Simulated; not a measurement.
**Single-point calculation, with input and output: WSeS**

WSeS (6 atoms in the cell), computed with DFT, PBE, plane waves, PAW, spin-orbit coupling.

The structure derives from a Materials Project entry.

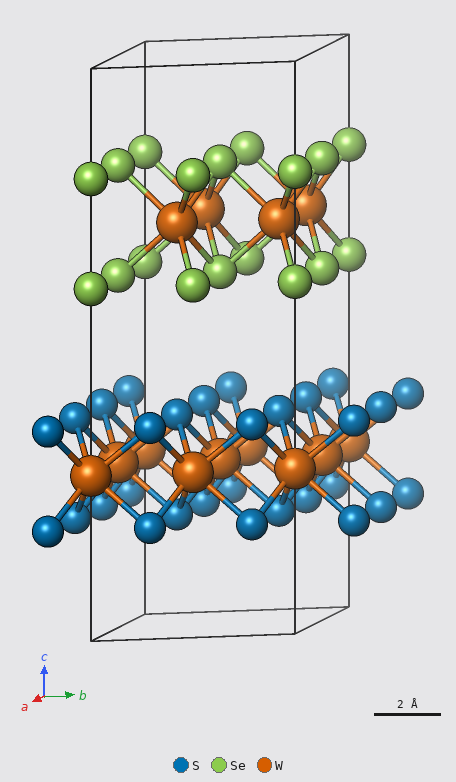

*The structure (ball-and-stick view of the 2 × 2 repeat of the cell, with the vacuum cut short, seen slightly off an axis; bonded neighbours outside the cell are drawn too). An atom can appear more than once, as a periodic image.*

Near neighbours in the periodic cell (some may lie outside the picture): S has 3 W at 2.43 Å; Se has 3 W at 2.54 Å; W has 6 S at 2.43 Å; W has 6 Se at 2.54 Å.

### Input
```yaml
crystal:
  lattice:
    - [3.249787363987, 0.0, 0.0]
    - [-1.624893681994, 2.814398414111, 0.0]
    - [0.0, 0.0, 23.2108060739]
  atoms:
    - { symbol: S, position: [0.3333333333333, 0.6666666666667, 0.0724982118] }
    - { symbol: S, position: [0.3333333333333, 0.6666666666667, 0.2060591669] }
    - { symbol: Se, position: [0.0, -3.700743415525e-17, 0.536079022] }
    - { symbol: Se, position: [0.0, -3.700743415525e-17, 0.3891002198] }
    - { symbol: W, position: [0.0, -3.700743415525e-17, 0.1392753206], spin: 2.0, spin_axis: [0.0, 0.0, 1.0] }
    - { symbol: W, position: [0.3333333333333, 0.6666666666667, 0.462592049], spin: 2.0, spin_axis: [0.0, 0.0, 1.0] }
basis:
  ecutwfc: 420
  ecutrho_ratio: 9
kpoints:
  mp_grid: { grid: [8, 8, 1] }
hamiltonian:
  xc: pbe
scf:
  occupations: { method: gaussian, width: 0.05 }
output:
  forces: true
  stress: true
magnetization:
  noncollinear: true
  spin_orbit: true
```

Run on 4 threads of Arm Neoverse V1, 24 GiB of memory available, shared host.

Run as:
```bash
dft run input.yaml --threads 4 --pin off --max-ram 7168MiB --backend cpu --events-out ev --progress --plain --runs-dir out
```

### Output
```
Warning: output.stress: scf.convergence.dr2_threshold = 1e-7 eV (the SCF's general default) is looser than the 6e-10 eV advised for a printed stress (1e-10 eV for each atom of the cell: 6). What an SCF threshold leaves in a stress goes as its square root, and in the free energy as the threshold itself, and one threshold admits the most on a small cell: of the crystals measured, under no hybrid functional and no lock of the moments, on runs that ended without the residual-converged pass, on stresses that held no estimate of that error, the worst erred by over 100 MPa in a component at 1e-7 eV an atom and by under 5 at 1e-10. Set scf.convergence.dr2_threshold to 6e-10 eV or tighter. The threshold is an SCF's pass mark: one that does not reach it within its budget of iterations ends unconverged, or closes short of it on a stop that the run arms, and scf.convergence.dr2_threshold's page says what that costs each kind of run
Engine: dft, aarch64-unknown-linux-gnu
Pseudopotentials: kind: paw_fr
Pseudopotential: S, paw_fr, valence charge 6, recommended cutoff 420 eV (normal), S.paw#standard-fr
Pseudopotential: Se, paw_fr, valence charge 16, recommended cutoff 420 eV (normal), Se.paw#standard-fr
Pseudopotential: W, paw_fr, valence charge 14, recommended cutoff 420 eV (normal), W.paw#standard-fr
Functional definition: PBE
  parameter kappa = 0.804
  parameter beta = 0.06672455060314922
  exchange = pbe_x(kappa = kappa, mu = beta*pi^2/3)
  correlation = pbe_c(beta = beta)
Crystal: 6 atoms, lattice volume = 212.291 Å³
Basis set: ecut = 420 eV, 4229 PW (Γ), exchange–correlation on 72×72×480 points (8 copies of the dense FFT grid, shifted against one another)
Bands: 88, of which v1, the nominal top of the filled ones, is band 72 counted from 1 (71 counted from 0)
Symmetry: 3 space group operations + 3 with time reversal
Magnetic group: BNS 156.51 (UNI 1281), of the structure as read, at distance tolerance 6.0e-5 Å
k-points: 15 of 64 (time reversal used)
Projection manifold: j_resolved (fully-relativistic pseudo-atomic orbitals)
Non-local potential: S, projectors of the file, l = 0: 2, l = 1: 4, l = 2: 4
Non-local potential: Se, projectors of the file, l = 0: 2, l = 1: 4, l = 2: 6, l = 3: 2
Non-local potential: W, projectors of the file, l = 0: 3, l = 1: 4, l = 2: 4, l = 3: 2
PAW form: soft (Blöchl's): semilocal exchange-correlation on the pseudo side does not see the compensation charge
PAW one-centre angular grid: S, 110 points (default); XC on 64 Gauss nodes
PAW one-centre angular grid: Se, 590 points (default); XC on 96 Gauss nodes
PAW one-centre angular grid: W, 590 points (default); XC on 64 Gauss nodes
Starting moments: Σ|m| = 4 μB on 2 of 6 sites
Initial wavefunctions: pseudopotential atomic-orbital guess
Functional: x = pbe(κ = 0.804, μ = 0.2195149727645171), c = pbe(β = 0.06672455060314922)
SCF iter   1: F=—  HF=-33565.329150 eV  |F-HF|=—  |Δ(HF+E_count)|=         —  Δρ=7.27e-2  dr2=2.59e0  dr2_m=2.57e0  ethr=3.10e-3  |M|=9.35e-3 ∫|m|=8.82e-1 μB  |m|>n=5.4e-2 m-floor=5.4e-2 τ_xc=4.2e-15 mc-row=5.4e-2  β_m=0.30  ⟨swp⟩=9.3  Hψ=6992  notcnv=0
preconditioner: auto → Resta (q_TF=auto, 2.278 Å⁻¹)  ε∞=4.1  [insulator: Δε(μ)=0.745 eV  Ē_g=8.720 eV  σ=0.050 eV  W_gap=1.00  n_scr=34 (ndim 8)  ℏωp=15.3 eV  f_vac=0.437  D(μ)=0.00/eV (n_scr^D=0)  ε∞_Penn≈4.1  vacuum switching on, ρ_ref=5.5e-3 e/Å³]
spin=Noncollinear: Resta preconditioning applied to the charge; magnetization (m_x, m_y, m_z) channels mix plain (no charge-response kernel on spin).
SCF iter   2: F=—  HF=-33565.326483 eV  |F-HF|=—  |Δ(HF+E_count)|=   2.67e-3  Δρ=5.22e-2  dr2=1.06e0  dr2_m=1.32e0  ethr=3.10e-3  |M|=6.54e-3 ∫|m|=7.20e-1 μB  |m|>n=7.4e-2 m-floor=7.4e-2 τ_xc=6.7e-4 mc-row=7.4e-2 uncertified=3  β_m=0.30  ⟨swp⟩=2.0  Hψ=1730  notcnv=0  defer=137
SCF iter   3: F=—  HF=-33565.323567 eV  |F-HF|=—  |Δ(HF+E_count)|=   2.92e-3  Δρ=3.75e-2  dr2=1.87e-1  dr2_m=6.84e-1  ethr=1.47e-3  |M|=4.65e-3 ∫|m|=5.84e-1 μB  |m|>n=9.0e-2 m-floor=9.0e-2 τ_xc=7.0e-4 mc-row=9.0e-2 uncertified=6  β_m=0.30  ⟨swp⟩=2.5  Hψ=1890  notcnv=0  defer=138
SCF iter   4: F=—  HF=-33565.415939 eV  |F-HF|=—  |Δ(HF+E_count)|=   9.24e-2  Δρ=2.72e-2  dr2=1.99e-2  dr2_m=3.59e-1  ethr=2.60e-4  |M|=3.40e-3 ∫|m|=4.66e-1 μB  |m|>n=8.6e-2 m-floor=8.6e-2 τ_xc=5.8e-4 mc-row=8.6e-2 uncertified=9  β_m=0.30  ⟨swp⟩=2.9  Hψ=2109  notcnv=0  defer=138
SCF iter   5: F=—  HF=-33565.479572 eV  |F-HF|=—  |Δ(HF+E_count)|=   6.36e-2  Δρ=1.98e-2  dr2=5.37e-3  dr2_m=1.90e-1  ethr=2.76e-5  |M|=2.41e-3 ∫|m|=3.71e-1 μB  |m|>n=7.0e-2 m-floor=7.0e-2 τ_xc=4.4e-4 mc-row=7.0e-2 uncertified=26  β_m=0.30  ⟨swp⟩=2.2  Hψ=1773  notcnv=0  defer=138
SCF iter   6: F=—  HF=-33565.514309 eV  |F-HF|=—  |Δ(HF+E_count)|=   3.47e-2  Δρ=1.45e-2  dr2=7.99e-4  dr2_m=1.02e-1  ethr=7.46e-6  |M|=1.71e-3 ∫|m|=2.96e-1 μB  |m|>n=6.0e-2 m-floor=6.0e-2 τ_xc=3.1e-4 mc-row=6.0e-2 uncertified=48  β_m=0.30  ⟨swp⟩=2.4  Hψ=2199  notcnv=0  defer=138
SCF iter   7: F=—  HF=-33565.533716 eV  |F-HF|=—  |Δ(HF+E_count)|=   1.94e-2  Δρ=1.06e-2  dr2=1.99e-4  dr2_m=5.48e-2  ethr=1.11e-6  |M|=1.23e-3 ∫|m|=2.37e-1 μB  |m|>n=5.1e-2 m-floor=5.2e-2 τ_xc=2.2e-4 mc-row=5.2e-2 uncertified=78  β_m=0.30  ⟨swp⟩=3.7  Hψ=2592  notcnv=0  defer=138
Mixer restart at iter 7: flushing history
spin-set hold released at iteration 7 (site moments contracting): the magnetisation degrees of freedom join the quasi-Newton model from the next iteration; the mixer history was flushed
SCF iter   8: F=—  HF=-33565.544453 eV  |F-HF|=—  |Δ(HF+E_count)|=   1.07e-2  Δρ=7.83e-3  dr2=1.22e-4  dr2_m=2.98e-2  ethr=2.76e-7  |M|=8.81e-4 ∫|m|=1.89e-1 μB  |m|>n=4.6e-2 m-floor=4.6e-2 τ_xc=1.5e-4 mc-row=4.6e-2 uncertified=117  β_m=0.65  ⟨swp⟩=3.3  Hψ=2538  notcnv=0  defer=138
SCF iter   9: F=—  HF=-33565.559020 eV  |F-HF|=—  |Δ(HF+E_count)|=   1.46e-2  Δρ=6.13e-4  dr2=1.77e-5  dr2_m=1.83e-4  ethr=1.70e-7  |M|=3.27e-5 ∫|m|=3.41e-2 μB  |m|>n=2.5e-2 m-floor=2.5e-2 τ_xc=6.4e-6 mc-row=2.5e-2 uncertified=7  β_m=0.82  ⟨swp⟩=3.7  Hψ=3100  notcnv=0  defer=143
SCF iter  10: F=—  HF=-33565.559218 eV  |F-HF|=—  |Δ(HF+E_count)|=   1.98e-4  Δρ=2.05e-4  dr2=3.89e-5  dr2_m=2.05e-5  ethr=2.45e-8  |M|=4.04e-6 ∫|m|=1.18e-2 μB  |m|>n=1.4e-2 m-floor=1.4e-2 τ_xc=8.7e-7 mc-row=1.4e-2  β_m=0.91  ⟨swp⟩=3.1  Hψ=2992  notcnv=0  defer=138
SCF iter  11: F=—  HF=-33565.559265 eV  |F-HF|=—  |Δ(HF+E_count)|=   4.63e-5  Δρ=1.29e-4  dr2=1.13e-4  dr2_m=1.41e-6  ethr=2.45e-8  |M|=2.32e-6 ∫|m|=3.15e-3 μB  |m|>n=4.7e-3 m-floor=4.7e-3 τ_xc=7.1e-8 mc-row=4.7e-3  β_m=0.91  ⟨swp⟩=3.0  Hψ=2672  notcnv=0  defer=138
SCF iter  12: F=—  HF=-33565.559250 eV  |F-HF|=—  |Δ(HF+E_count)|=   1.46e-5  Δρ=1.09e-5  dr2=7.85e-7  dr2_m=1.98e-8  ethr=2.45e-8  |M|=3.31e-7 ∫|m|=3.07e-4 μB  |m|>n=4.8e-5 m-floor=4.8e-5 τ_xc=5.0e-8 mc-row=4.8e-5  β_m=0.81  ⟨swp⟩=2.8  Hψ=2456  notcnv=0  defer=138
SCF iter  13: F=—  HF=-33565.559250 eV  |F-HF|=—  |Δ(HF+E_count)|=   8.01e-8  Δρ=4.52e-6  dr2=1.22e-7  dr2_m=1.00e-8  ethr=1.09e-9  |M|=3.59e-7 ∫|m|=1.94e-4 μB  |m|>n=0.0e0 m-floor=0.0e0 τ_xc=2.3e-8 mc-row=0.0e0  β_m=0.83  ⟨swp⟩=2.4  Hψ=1660  notcnv=0  defer=138
SCF iter  14: F=—  HF=-33565.559250 eV  |F-HF|=—  |Δ(HF+E_count)|=   1.21e-8  Δρ=1.26e-6  dr2=1.07e-8  dr2_m=7.85e-10  ethr=1.39e-10  |M|=1.33e-7 ∫|m|=4.97e-5 μB  |m|>n=0.0e0 m-floor=0.0e0 τ_xc=3.8e-9 mc-row=0.0e0  β_m=0.80  ⟨swp⟩=4.7  Hψ=4119  notcnv=0
SCF iter  15: F=-33565.559250 eV  HF=-33565.559250 eV  |F-HF|=4.22e-9  |Δ(HF+E_count)|=  8.88e-10  Δρ=5.25e-7  dr2=4.77e-9  dr2_m=4.75e-11  ethr=1.49e-11  |M|=4.52e-8 ∫|m|=1.21e-5 μB  |m|>n=0.0e0 m-floor=0.0e0 τ_xc=3.8e-12 mc-row=0.0e0  ⟨swp⟩=3.7  Hψ=3542  notcnv=0
WARN: the starting moments were not kept: the SCF closed with an absolute magnetisation of 1.2e-5 μB, where they sum to 4 μB in size (2 sites). That is at most 0.1 of that sum. Measured as dr2_m measures the in/out step, that magnetisation stands 8.5e-12 eV from none, at or under the dr2_threshold of 1.0e-7 eV: it is no larger than a step whose dr2_m would equal this threshold. The system may hold no moment; this SCF shows only that its start led to no more than that. To try another start: raise the starting moments (crystal.atoms[].spin, magnetization.per_species, magnetization.initial_magnetization, or on a non-collinear deck that types none of these the spinor_matrix: blocks that start its atoms; where the total moment is fixed, keep their sum and leave initial_magnetization as it is; typed ones take the place of any that the run laid by itself, positive ones on a crystal's lanthanoids without a Hubbard term where scf.initial_density.shell_occupations: [] is typed) or, if the notice of its spin-set hold's release reads "site moments contracting" or "site moments show no strong build", lengthen the hold (scf.mixing.spin_hold: { on: { confirm: 4 } }). Each may lead to a state that holds a moment. A second SCF, from the converged charge density, with the starting moments and any scf.initial_density.shell_occupations laid on it anew, would have followed, and was not run: the deck does not ask for one (magnetization.retry_lost_moments is false, the default). To let it run, set magnetization.retry_lost_moments: true and run the deck again, where that key's refused combinations let it; where memory then withholds it, that run's warning says so.
SCF 1 converged in 15 iterations: F = -33565.559250 eV  dr2 = 4.77e-9
  greatest PAW one-centre occupation: 1.000 electrons in one spin orbital (limit 2), on the W atom at site 4 (counted from 0), in its partial waves of l = 0
```

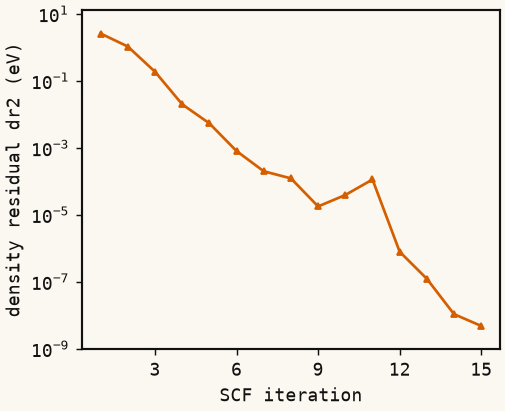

*Convergence of the self-consistent field: density residual dr2 against the SCF iteration.*

The residual falls unevenly and jumps up by a factor of two or more 2 times on the way down.

```
SCF converged after 15 iterations
Magnetization: |M| = 0.0000 μB,  M = (+0.0000, +0.0000, -0.0000) μB
Absolute magnetization: 0.0000 μB (∫|m|, with the PAW one-centre terms)
  site 0: m = (-0.0000, -0.0000, +0.0000) μB, |m| = 0.0000 μB  (R = 1.00 Å)
  site 1: m = (+0.0000, +0.0000, +0.0000) μB, |m| = 0.0000 μB  (R = 1.00 Å)
  site 2: m = (+0.0000, +0.0000, +0.0000) μB, |m| = 0.0000 μB  (R = 1.05 Å)
  site 3: m = (-0.0000, -0.0000, +0.0000) μB, |m| = 0.0000 μB  (R = 1.05 Å)
  site 4: m = (-0.0000, -0.0000, -0.0000) μB, |m| = 0.0000 μB  (R = 1.00 Å)
  site 5: m = (+0.0000, -0.0000, -0.0000) μB, |m| = 0.0000 μB  (R = 1.05 Å)
Free energy (F): -33565.559250 eV
Harris-Foulkes:  -33565.559250 eV  (|F-HF|=4.22e-9)
Internal energy: -33565.559250 eV  (E = F + TS)
E sigma→0 (E₀):  -33565.559250 eV
Fermi energy:    4.804398 eV
--- Per-component energies (eV) ---
  E_band       = -1613.256681
  E_kinetic    = 1352.699845
  E_local      = -47499.312890  (includes V_loc(G=0)·N_el)
  E_nonlocal   = -1141.955937
  E_hartree    = 23172.900592
  E_xc         = -936.835342
  E_vxc        = -849.887610  (∫ρ·V_xc dr)
  E_paw        = -22190.638412  (= ΣΔE_a)
  E_vpaw       = 179.396233  (= ΣTr[D̂ρ^β])
  E_aug_tail   = 0.000015  (compensation charges beyond the density's cutoff)
  E_ewald      = 13677.582880
  E_smearing   = -0.000000  (= −TS)
  E_closure    = 0.000000  (closes the sum)
  Σ components = -33565.559250   (vs F -33565.559250, Δ=0.00e0)
--- Forces (eV/Å), atoms counted from 1 ---
  atom   1  S      0.00000000     0.00000000     0.00491817
  atom   2  S      0.00000000     0.00000000    -0.00527396
  atom   3  Se    -0.00000000    -0.00000000    -0.00541609
  atom   4  Se    -0.00000000    -0.00000000     0.00567032
  atom   5  W     -0.00000000    -0.00000000    -0.00015997
  atom   6  W      0.00000000     0.00000000     0.00026929
  max |Σ_I F_I| component: 7.76e-6 eV/Å
--- Stress (GPa, compression-positive) ---
        0.025079      -0.000000      -0.000000
       -0.000000       0.025079       0.000000
       -0.000000       0.000000      -0.023335
  P = ⅓ Tr σ = 0.0089 GPa (0.089 kbar)
```

### Results in brief

- outcome: converged
- space group (tolerance 0.01 Å): P3m1 (156)
- electrons treated: 72
- free energy: −33565.5592 eV
- Fermi energy: 4.804 eV
- net moment of the cell: 0.00 μB
- integrated absolute moment: 0.00 μB
- pressure: 0.01 GPa
- largest force (length of the vector): 0.006 eV/Å
- wall time: 51 s (CPU time 3.3 min)
- peak memory: 2.3 GiB

### Notes

Settings chosen away from the usual ones: basis.ecutrho_ratio = 9. The program warns: some starting moments were not kept; the SCF threshold is looser than advised for the printed stress.
